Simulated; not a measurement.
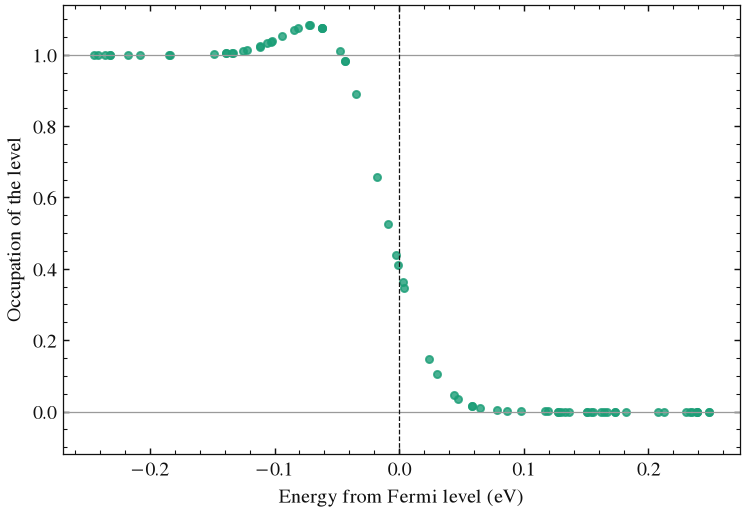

Occupations of the one-electron levels of the k mesh against their energy, from a run on Ta, space group P6_3/mmc, 2 atoms in the cell, with the program.

Q: Which smearing scheme was used (Fermi-Dirac, Gaussian, Methfessel-Paxton or cold), and about what width?

A: cold (Marzari-Vanderbilt) smearing with a width of 0.05 eV. The occupations overshoot 1 below the Fermi level (up to 1.08) but never turn negative, and they are not symmetric about it.

Run time: the run behind this (2 atoms in its input) took 81 s of wall time on one thread of Arm Neoverse V2. The host was shared, so the time is rough. The program was a development build.
